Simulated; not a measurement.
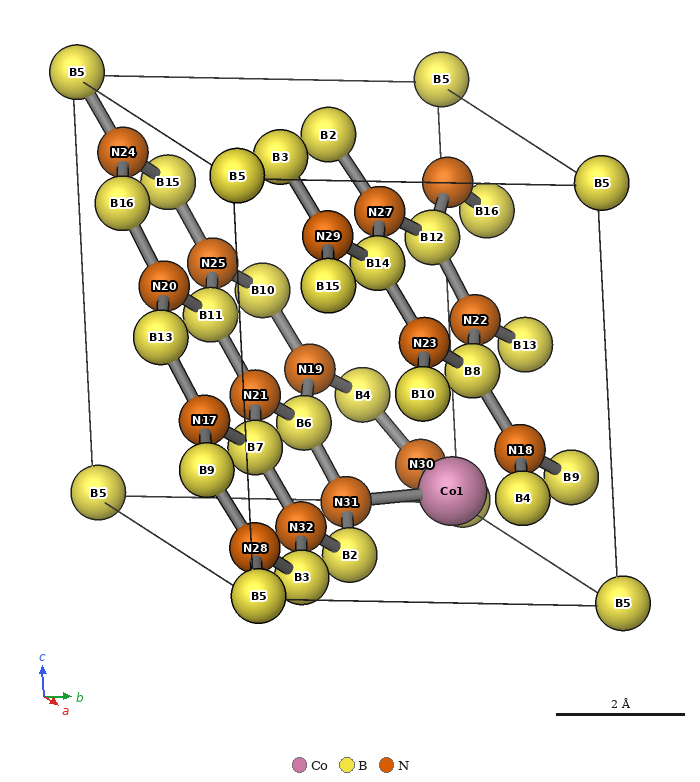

*The structure as given in the input (ball-and-stick view of the cell of the calculation, seen slightly off an axis; atoms are numbered from 1 in the order of the input). An atom can appear more than once, as a periodic image.*

Near neighbours in the periodic cell (some may lie outside the picture): Co has 4 N at 1.79 to 2.16 Å; B has 3 N at 1.40 to 1.47 Å; N has 3 B at 1.46 to 1.47 Å and 1 Co at 2.16 Å; N has 3 B at 1.43 to 1.45 Å; N has 2 B at 1.40 to 1.46 Å and 1 Co at 1.79 Å.

**Geometry relaxation of CoB15N16 (charge +1) (part 1 of 4)**

The run: geometry relaxation of CoB15N16 (defect cell, 32 atoms in the cell, total charge +1). Method and program: DFT PBE+D3(BJ), scalar-relativistic, plane waves, PAW, spin-polarised.

The structure derives from a Materials Project entry. It belongs to a series of runs on one base structure; here: Co on a B site (a), charge +1, atoms relaxed at the host's cell. Figures and captions count atoms from 1; the log counts them from 0 in places.

Input file
```yaml
crystal:
  lattice:
    - [-5.0122276274, 2.8938109699, 3.2948837584]
    - [0.0, -5.7876219398, 3.2948837584]
    - [5.0122276274, 2.8938109699, 3.2948837584]
  atoms:
    - { symbol: Co, position: [0.3622857464, 0.8314784902, 1.1139755078], spin: 3.0 }
    - { symbol: B, position: [0.4895020702, 0.4863225898, 0.9874740051] }
    - { symbol: B, position: [0.7436771806, 0.2429642307, 0.9924648517] }
    - { symbol: B, position: [1.0004581823, 0.7519856904, 0.252742582] }
    - { symbol: B, position: [1.0088299602, 1.0090758377, 1.0092991683] }
    - { symbol: B, position: [0.2372229022, 0.4863262082, 0.2397435339] }
    - { symbol: B, position: [0.4883106912, 0.2421485703, 0.2385623062] }
    - { symbol: B, position: [0.7420236921, 0.7414805043, 0.4922781634] }
    - { symbol: B, position: [0.7474071646, 0.9957769747, 0.2443682507] }
    - { symbol: B, position: [0.9945423239, 0.4945129477, 0.4951939951] }
    - { symbol: B, position: [0.242206165, 0.2429576613, 0.4939153848] }
    - { symbol: B, position: [0.5024841726, 0.7519801645, 0.7507139178] }
    - { symbol: B, position: [0.4941162017, 0.995777136, 0.4976559983] }
    - { symbol: B, position: [0.7449399794, 0.4945090592, 0.7447879549] }
    - { symbol: B, position: [0.9990356227, 0.2482881063, 0.7492854275] }
    - { symbol: B, position: [0.259039649, 1.0090726675, 0.7590742159] }
    - { symbol: "N", position: [0.5700199643, 0.0718120413, 0.3202700635] }
    - { symbol: "N", position: [0.8237848842, 0.8263889723, 0.3262417928] }
    - { symbol: "N", position: [0.0777529361, 0.5782408009, 0.329567879] }
    - { symbol: "N", position: [0.3309694217, 0.0816733829, 0.5807813692] }
    - { symbol: "N", position: [0.3215742319, 0.3206729555, 0.3235895022] }
    - { symbol: "N", position: [0.57598558, 0.8263870169, 0.5740389982] }
    - { symbol: "N", position: [0.8271669992, 0.5775468991, 0.5774174331] }
    - { symbol: "N", position: [0.0895822431, 0.089803937, 0.8398368047] }
    - { symbol: "N", position: [0.0764956895, 0.3265704749, 0.577237755] }
    - { symbol: "N", position: [0.367602046, 0.8592517297, 0.8502423471] }
    - { symbol: "N", position: [0.5793243358, 0.5782491551, 0.8280080333] }
    - { symbol: "N", position: [0.8305426623, 0.0816831094, 0.0812315534] }
    - { symbol: "N", position: [0.8269898644, 0.326573552, 0.8267454102] }
    - { symbol: "N", position: [0.0984288874, 0.8605605893, 0.1129652486] }
    - { symbol: "N", position: [0.3188246827, 0.5567039421, 0.0733801122] }
    - { symbol: "N", position: [0.5733472288, 0.3206756914, 0.0718277468] }
  host:
    lattice:
      - [1.2530569068, 0.7234527425, 3.2948837584]
      - [-1.2530569068, 0.7234527425, 3.2948837584]
      - [0.0, -1.446905485, 3.2948837584]
    atoms:
      - { symbol: B, position: [0.9996975441, 0.9996975441, 0.9996975441] }
      - { symbol: "N", position: [0.3327354559, 0.3327354559, 0.3327354559] }
total_charge: 1
basis:
  ecutwfc: 420
  xc_grid: 2
kpoints:
  mp_grid: { grid: [2, 2, 2], shift: [0.5, 0.5, 0.5] }
hamiltonian:
  xc: pbe
  dispersion: d3bj
scf:
  occupations: { method: gaussian, width: 0.01 }
output:
  forces: true
  stress: false
  eigenvalues: true
  populations: true
  charged_corrections:
    defect_position: [0.24969754, 0.74969754, 0.99969754]
    epsilon: [[6.5997, 0.0, 0.0], [0.0, 6.5997, 0.0], [0.0, 0.0, 3.0904]]
  write_density: true
  write_potential: true
  elf: true
  volumetric_format: npy
magnetization:
  spin_polarized: true
relax:
  adjacent_minimum: "off"
  f_tol: 0.025
  max_steps: 45
```

Hardware: 4 threads of Arm Neoverse V2, 24 GiB of memory available, shared host.

Command:
```bash
dft run input.yaml --threads 4 --pin off --max-ram 10240MiB --backend cpu --events-out ev --progress --plain --runs-dir out
```

What the program printed
```
Engine: dft, aarch64-unknown-linux-gnu
Pseudopotentials: kind: paw
Pseudopotential: Co, paw, valence charge 17, recommended cutoff 420 eV (normal), Co.paw
Pseudopotential: B, paw, valence charge 3, recommended cutoff 420 eV (normal), B.paw
Pseudopotential: N, paw, valence charge 5, recommended cutoff 420 eV (normal), N.paw
Functional definition: PBE
  parameter kappa = 0.804
  parameter beta = 0.06672455060314922
  exchange = pbe_x(kappa = kappa, mu = beta*pi^2/3)
  correlation = pbe_c(beta = beta)
Crystal: 32 atoms, lattice volume = 286.743 Å³
Basis set: ecut = 420 eV, 5603 PW (Γ), exchange–correlation on 90×90×90 points (8 copies of the dense FFT grid, shifted against one another)
Bands: 104, of which v1, the nominal top of the filled ones, is band 71 counted from 1 (70 counted from 0)
Symmetry: 1 space group operations
Space group: P1 (ITA 1), of the structure as read, at distance tolerance 6.6e-5 Å
Magnetic group: BNS 1.1 (UNI 1), of the structure as read, at distance tolerance 6.6e-5 Å
k-points: 4 of 8 (time reversal used)
Non-local potential: Co, projectors of the file, l = 0: 3, l = 1: 2, l = 2: 3, l = 3: 1
Non-local potential: B, projectors of the file, l = 0: 2, l = 1: 2, l = 2: 1
Non-local potential: N, projectors of the file, l = 0: 2, l = 1: 2, l = 2: 1
PAW form: soft (Blöchl's): semilocal exchange-correlation on the pseudo side does not see the compensation charge
PAW one-centre angular grid: Co, 590 points (default); XC on 64 Gauss nodes
PAW one-centre angular grid: B, 110 points (default); XC on 64 Gauss nodes
PAW one-centre angular grid: N, 110 points (default); XC on 64 Gauss nodes
Initial density: superposition of atomic densities (chi_scale 0.1, normalization cell, long waves kept (reshape's long-wave potential 0.29 eV rms))
Starting moments: Σ|m| = 3 μB on 1 of 32 sites
Initial wavefunctions: pseudopotential atomic-orbital guess
Functional: x = pbe(κ = 0.804, μ = 0.2195149727645171), c = pbe(β = 0.06672455060314922)
SCF iter   1: F=—  HF=-13673.738723 eV  |F-HF|=—  |Δ(HF+E_count)|=         —  Δρ=9.57e-2 (↑8.53e-2 ↓9.57e-2)  dr2=8.99e1  dr2_m=8.50e-1  M=3.498 μB ∫|m|=3.575 μB  β_m=0.30  ethr=3.10e-3  ⟨swp⟩=6.6  Hψ=3948  notcnv=0  defer=59
Mixer restart at iter 1: flushing history
preconditioner: auto → Resta (q_TF=auto, 2.424 Å⁻¹)  ε∞=3.5  [insulator: Δε(μ)=0.021 eV  Ē_g=16.120 eV  σ=0.010 eV  W_gap=0.86  n_scr=74 (ndim 8)  ℏωp=25.3 eV  f_vac=0.000  D(μ)=22.19/eV (n_scr^D=242)  ε∞_Penn≈3.5]
spin=Collinear: Resta preconditioning applied to the charge; magnetization (m = ρ↑ − ρ↓) channel mixes plain (no charge-response kernel on spin).
SCF iter   2: F=—  HF=-13660.680338 eV  |F-HF|=—  |Δ(HF+E_count)|=    1.31e1  Δρ=4.59e-2 (↑4.59e-2 ↓4.39e-2)  dr2=2.23e1  dr2_m=1.60e-1  M=3.459 μB ∫|m|=3.497 μB  β_m=0.38  ethr=3.10e-3  ⟨swp⟩=3.0  Hψ=1656  notcnv=0  defer=213
preconditioner: auto → Kerker (q_TF=auto, 2.424 Å⁻¹)  [metal: Δε(μ)=0.003 eV  Ē_g=15.674 eV  σ=0.010 eV  W_gap=0.15  n_scr=74 (ndim 8)  ℏωp=25.3 eV  f_vac=0.000  D(μ)=43.17/eV (n_scr^D=688)]
spin=Collinear: Kerker preconditioning applied to the charge; magnetization (m = ρ↑ − ρ↓) channel mixes plain (no charge-response kernel on spin).
SCF iter   3: F=—  HF=-13654.555206 eV  |F-HF|=—  |Δ(HF+E_count)|=    6.13e0  Δρ=3.20e-2 (↑2.42e-2 ↓3.20e-2)  dr2=7.15e0  dr2_m=4.47e-1  M=2.814 μB ∫|m|=2.905 μB  β_m=0.45  ethr=3.10e-3  ⟨swp⟩=2.8  Hψ=1479  notcnv=0  defer=215
SCF iter   4: F=—  HF=-13653.101243 eV  |F-HF|=—  |Δ(HF+E_count)|=    1.45e0  Δρ=1.88e-2 (↑1.88e-2 ↓1.56e-2)  dr2=1.49e0  dr2_m=4.29e-1  M=2.289 μB ∫|m|=2.518 μB  β_m=0.68  ethr=3.10e-3  ⟨swp⟩=3.2  Hψ=1451  notcnv=0  defer=215
SCF iter   5: F=—  HF=-13653.045595 eV  |F-HF|=—  |Δ(HF+E_count)|=   5.56e-2  Δρ=2.21e-2 (↑1.77e-2 ↓2.21e-2)  dr2=5.70e-1  dr2_m=8.73e-1  M=1.000 μB ∫|m|=1.806 μB  β_m=0.84  ethr=1.06e-3  ⟨swp⟩=3.4  Hψ=1539  notcnv=0  defer=209
SCF iter   6: F=—  HF=-13653.395951 eV  |F-HF|=—  |Δ(HF+E_count)|=   3.50e-1  Δρ=1.02e-2 (↑5.24e-3 ↓1.02e-2)  dr2=1.19e-1  dr2_m=1.32e-1  M=1.000 μB ∫|m|=1.573 μB  β_m=0.92  ethr=4.04e-4  ⟨swp⟩=2.4  Hψ=1269  notcnv=0  defer=209
SCF iter   7: F=—  HF=-13653.486754 eV  |F-HF|=—  |Δ(HF+E_count)|=         —  Δρ=4.47e-3 (↑2.57e-3 ↓4.47e-3)  dr2=3.49e-2  dr2_m=2.52e-2  M=1.000 μB ∫|m|=1.332 μB  β_m=0.92  ethr=8.40e-5  ⟨swp⟩=2.5  Hψ=1564  notcnv=0  defer=209
Mixer restart at iter 7: flushing history
SCF iter   8: F=—  HF=-13653.498695 eV  |F-HF|=—  |Δ(HF+E_count)|=   1.19e-2  Δρ=4.10e-3 (↑4.10e-3 ↓1.83e-3)  dr2=5.07e-2  dr2_m=6.41e-3  M=1.000 μB ∫|m|=1.268 μB  β_m=0.87  ethr=2.48e-5  ⟨swp⟩=3.0  Hψ=1514  notcnv=0  defer=209
SCF iter   9: F=—  HF=-13653.499683 eV  |F-HF|=—  |Δ(HF+E_count)|=   9.87e-4  Δρ=3.70e-3 (↑1.54e-3 ↓3.70e-3)  dr2=4.78e-2  dr2_m=3.83e-3  M=1.000 μB ∫|m|=1.249 μB  β_m=0.74  ethr=2.48e-5  ⟨swp⟩=3.0  Hψ=1555  notcnv=0  defer=209
SCF iter  10: F=—  HF=-13653.494129 eV  |F-HF|=—  |Δ(HF+E_count)|=   5.55e-3  Δρ=9.86e-4 (↑9.86e-4 ↓6.12e-4)  dr2=4.92e-3  dr2_m=4.12e-4  M=1.000 μB ∫|m|=1.221 μB  β_m=0.66  ethr=2.48e-5  ⟨swp⟩=3.0  Hψ=1487  notcnv=0  defer=209
SCF iter  11: F=—  HF=-13653.493431 eV  |F-HF|=—  |Δ(HF+E_count)|=   6.98e-4  Δρ=2.87e-4 (↑2.87e-4 ↓2.05e-4)  dr2=3.94e-4  dr2_m=8.54e-5  M=1.000 μB ∫|m|=1.210 μB  β_m=0.80  ethr=3.49e-6  ⟨swp⟩=2.2  Hψ=1323  notcnv=0  defer=209
SCF iter  12: F=—  HF=-13653.493458 eV  |F-HF|=—  |Δ(HF+E_count)|=   2.66e-5  Δρ=1.22e-4 (↑6.94e-5 ↓1.22e-4)  dr2=1.04e-4  dr2_m=6.94e-6  M=1.000 μB ∫|m|=1.205 μB  β_m=0.90  ethr=2.79e-7  ⟨swp⟩=2.0  Hψ=1408  notcnv=0  defer=209
SCF iter  13: F=—  HF=-13653.493470 eV  |F-HF|=—  |Δ(HF+E_count)|=   1.24e-5  Δρ=9.91e-5 (↑7.68e-5 ↓9.91e-5)  dr2=8.11e-5  dr2_m=9.45e-7  M=1.000 μB ∫|m|=1.203 μB  β_m=0.94  ethr=7.35e-8  ⟨swp⟩=2.4  Hψ=1399  notcnv=0  defer=209
SCF iter  14: F=—  HF=-13653.493462 eV  |F-HF|=—  |Δ(HF+E_count)|=   7.72e-6  Δρ=2.83e-5 (↑1.17e-5 ↓2.83e-5)  dr2=7.18e-6  dr2_m=4.95e-7  M=1.000 μB ∫|m|=1.202 μB  β_m=0.97  ethr=5.76e-8  ⟨swp⟩=2.0  Hψ=1396  notcnv=0  defer=209
SCF iter  15: F=—  HF=-13653.493465 eV  |F-HF|=—  |Δ(HF+E_count)|=   2.52e-6  Δρ=6.69e-5 (↑4.37e-5 ↓6.69e-5)  dr2=2.99e-5  dr2_m=4.63e-7  M=1.000 μB ∫|m|=1.203 μB  β_m=0.97  ethr=5.09e-9  ⟨swp⟩=2.4  Hψ=1121  notcnv=0  defer=209
SCF iter  16: F=-13653.493462 eV  HF=-13653.493463 eV  |F-HF|=8.85e-7  |Δ(HF+E_count)|=   2.07e-6  Δρ=9.50e-6 (↑8.44e-6 ↓9.50e-6)  dr2=1.15e-6  dr2_m=1.74e-8  M=1.000 μB ∫|m|=1.203 μB  ethr=5.09e-9  ⟨swp⟩=22.0  Hψ=8552  notcnv=0
SCF 1 converged in 16 iterations: F = -13653.493462 eV  dr2 = 1.15e-6
  greatest PAW one-centre occupation: 1.001 electrons in one spin orbital (limit 2), on the Co atom at site 0 (counted from 0), in its partial waves of l = 1
relax step   1: F+E_penalty+E_count = -13653.49346195 eV  Δ(F+E_penalty+E_count) = +0.000e0 eV  max|allowed force component| = 1.313e0 eV/Å  Δτ_max = 0.0000 Å  (16 SCF iters, dr2 threshold 1.56e-5 eV, accepted)
Initial density: handed on by an earlier stage of this run
Starting moments: Σ|m| = 3 μB on 1 of 32 sites; this step starts from the density that it was given
Initial wavefunctions: those handed on with the density
iter 1 solved again at ethr=6.42e-5 eV; its pass at ethr=3.10e-3 eV (dr2=9.06e-2 eV) is discarded
SCF iter   1: F=—  HF=-13653.617018 eV  |F-HF|=—  |Δ(HF+E_count)|=         —  Δρ=8.93e-3 (↑6.34e-3 ↓8.93e-3)  dr2=9.28e-2  dr2_m=1.17e-1  M=1.000 μB ∫|m|=1.198 μB  β_m=0.65  ethr=6.42e-5  ⟨swp⟩=2.0  Hψ=2120  notcnv=0  defer=209
preconditioner: auto → Resta (q_TF=auto, 2.424 Å⁻¹)  ε∞=3.8  [insulator: Δε(μ)=0.733 eV  Ē_g=15.107 eV  σ=0.010 eV  W_gap=1.00  n_scr=74 (ndim 8)  ℏωp=25.3 eV  f_vac=0.031  D(μ)=0.00/eV (n_scr^D=0)  ε∞_Penn≈3.8]
spin=Collinear: Resta preconditioning applied to the charge; magnetization (m = ρ↑ − ρ↓) channel mixes plain (no charge-response kernel on spin).
SCF iter   2: F=—  HF=-13653.624919 eV  |F-HF|=—  |Δ(HF+E_count)|=   7.90e-3  Δρ=3.03e-3 (↑2.57e-3 ↓3.03e-3)  dr2=1.35e-2  dr2_m=1.40e-2  M=1.000 μB ∫|m|=1.200 μB  β_m=0.60  ethr=6.42e-5  ⟨swp⟩=2.6  Hψ=1355  notcnv=0  defer=209
SCF iter   3: F=—  HF=-13653.630802 eV  |F-HF|=—  |Δ(HF+E_count)|=   5.88e-3  Δρ=9.38e-4 (↑9.16e-4 ↓9.38e-4)  dr2=5.90e-3  dr2_m=5.53e-4  M=1.000 μB ∫|m|=1.200 μB  β_m=0.53  ethr=9.59e-6  ⟨swp⟩=3.0  Hψ=1491  notcnv=0  defer=209
SCF iter   4: F=—  HF=-13653.629424 eV  |F-HF|=—  |Δ(HF+E_count)|=   1.38e-3  Δρ=2.50e-4 (↑2.50e-4 ↓2.07e-4)  dr2=3.31e-4  dr2_m=1.84e-5  M=1.000 μB ∫|m|=1.200 μB  β_m=0.68  ethr=4.18e-6  ⟨swp⟩=2.0  Hψ=1487  notcnv=0  defer=209
SCF iter   5: F=—  HF=-13653.629766 eV  |F-HF|=—  |Δ(HF+E_count)|=   3.41e-4  Δρ=8.52e-5 (↑8.52e-5 ↓8.23e-5)  dr2=8.84e-5  dr2_m=1.91e-6  M=1.000 μB ∫|m|=1.201 μB  β_m=0.77  ethr=2.35e-7  ⟨swp⟩=2.0  Hψ=1416  notcnv=0  defer=209
SCF iter   6: F=—  HF=-13653.629832 eV  |F-HF|=—  |Δ(HF+E_count)|=   6.59e-5  Δρ=5.48e-5 (↑2.97e-5 ↓5.48e-5)  dr2=2.41e-5  dr2_m=8.53e-7  M=1.000 μB ∫|m|=1.201 μB  β_m=0.88  ethr=6.27e-8  ⟨swp⟩=2.0  Hψ=1180  notcnv=0  defer=209
SCF iter   7: F=—  HF=-13653.629852 eV  |F-HF|=—  |Δ(HF+E_count)|=   2.08e-5  Δρ=1.48e-4 (↑1.19e-4 ↓1.48e-4)  dr2=1.56e-4  dr2_m=1.01e-6  M=1.000 μB ∫|m|=1.201 μB  β_m=0.72  ethr=1.71e-8  ⟨swp⟩=2.6  Hψ=1423  notcnv=0  defer=209
SCF iter   8: F=-13653.629838 eV  HF=-13653.629840 eV  |F-HF|=2.27e-6  |Δ(HF+E_count)|=   1.24e-5  Δρ=1.99e-5 (↑1.99e-5 ↓1.88e-5)  dr2=3.00e-6  dr2_m=2.40e-8  M=1.000 μB ∫|m|=1.200 μB  ethr=1.71e-8  ⟨swp⟩=18.6  Hψ=7461  notcnv=0
SCF 2 converged in 8 iterations: F = -13653.629838 eV  dr2 = 3.00e-6
[... from here on the iterations of each SCF are left out, up to the last one ...]
relax step   2: F+E_penalty+E_count = -13653.62983781 eV  Δ(F+E_penalty+E_count) = -1.364e-1 eV  max|allowed force component| = 6.781e-1 eV/Å  Δτ_max = 0.0495 Å  (8 SCF iters, dr2 threshold 1.00e-4 eV, accepted)
preconditioner: auto → Resta (q_TF=auto, 2.424 Å⁻¹)  ε∞=3.8  [insulator: Δε(μ)=0.809 eV  Ē_g=15.145 eV  σ=0.010 eV  W_gap=1.00  n_scr=74 (ndim 8)  ℏωp=25.3 eV  f_vac=0.032  D(μ)=0.00/eV (n_scr^D=0)  ε∞_Penn≈3.8]
spin=Collinear: Resta preconditioning applied to the charge; magnetization (m = ρ↑ − ρ↓) channel mixes plain (no charge-response kernel on spin).
WARN: dispersion: an atom stands within reach of a switch of its C6 between two reference coordination numbers of its element: through that C6 alone, e_disp changes by 0.025 eV or more while the distances to its neighbours run over a stretch of 0.05 Å that contains this geometry (sites counted from 0 in the run's list of atoms or, in a supercell that it derives, in that cell's: here a list of 32) — site 0 (Co): coordination number 5.040 (about 4.69 to 5.39 with every neighbour 0.05 Å farther or nearer), switch near 5.352 between the references 2.926 (weight 1.00) and 7.779 (weight 0.00), e_disp changing by some 0.05 eV. This is how the published method behaves, and the energy and the forces stay consistent. Where you compare this geometry's total energy with another's, compare their components.e_disp too, and, where the geometries are yours to choose, keep both on one side of the switch, which a site's coordination number tells: a relaxation that ends in reach of it can search the other side under relax.adjacent_minimum: search, except where no move that the cell, the constraints and the symmetry allow carries the atom there
SCF 3 converged in 9 iterations: F = -13653.701617 eV  dr2 = 4.56e-6
relax step   3: F+E_penalty+E_count = -13653.70161743 eV  Δ(F+E_penalty+E_count) = -7.178e-2 eV  max|allowed force component| = 1.880e-1 eV/Å  Δτ_max = 0.0859 Å  (9 SCF iters, dr2 threshold 2.87e-5 eV, accepted)
preconditioner: auto → Resta (q_TF=auto, 2.424 Å⁻¹)  ε∞=3.8  [insulator: Δε(μ)=0.782 eV  Ē_g=15.138 eV  σ=0.010 eV  W_gap=1.00  n_scr=74 (ndim 8)  ℏωp=25.3 eV  f_vac=0.027  D(μ)=0.00/eV (n_scr^D=0)  ε∞_Penn≈3.8]
spin=Collinear: Resta preconditioning applied to the charge; magnetization (m = ρ↑ − ρ↓) channel mixes plain (no charge-response kernel on spin).
SCF 4 converged in 9 iterations: F = -13653.729132 eV  dr2 = 3.76e-7
relax step   4: F+E_penalty+E_count = -13653.72913180 eV  Δ(F+E_penalty+E_count) = -2.751e-2 eV  max|allowed force component| = 1.768e-1 eV/Å  Δτ_max = 0.1425 Å  (9 SCF iters, dr2 threshold 2.72e-6 eV, accepted)
preconditioner: auto → Resta (q_TF=auto, 2.424 Å⁻¹)  ε∞=3.8  [insulator: Δε(μ)=0.806 eV  Ē_g=15.129 eV  σ=0.010 eV  W_gap=1.00  n_scr=74 (ndim 8)  ℏωp=25.3 eV  f_vac=0.029  D(μ)=0.00/eV (n_scr^D=0)  ε∞_Penn≈3.8]
spin=Collinear: Resta preconditioning applied to the charge; magnetization (m = ρ↑ − ρ↓) channel mixes plain (no charge-response kernel on spin).
WARN: dispersion: an atom stands within reach of a switch of its C6 between two reference coordination numbers of its element: through that C6 alone, e_disp changes by 0.025 eV or more while the distances to its neighbours run over a stretch of 0.05 Å that contains this geometry (sites counted from 0 in the run's list of atoms or, in a supercell that it derives, in that cell's: here a list of 32) — site 0 (Co): coordination number 5.017 (about 4.68 to 5.36 with every neighbour 0.05 Å farther or nearer), switch near 5.352 between the references 2.926 (weight 1.00) and 7.779 (weight 0.00), e_disp changing by some 0.03 eV. This is how the published method behaves, and the energy and the forces stay consistent. Where you compare this geometry's total energy with another's, compare their components.e_disp too, and, where the geometries are yours to choose, keep both on one side of the switch, which a site's coordination number tells: a relaxation that ends in reach of it can search the other side under relax.adjacent_minimum: search, except where no move that the cell, the constraints and the symmetry allow carries the atom there
SCF 5 converged in 8 iterations: F = -13653.730430 eV  dr2 = 2.23e-6
```

Timing: the PBE+D3(BJ) relaxation behind this (32 atoms in its input) took 84 s (wall time) on 4 threads of Arm Neoverse V2. The machine was shared, so the time is rough. The program was a development build.
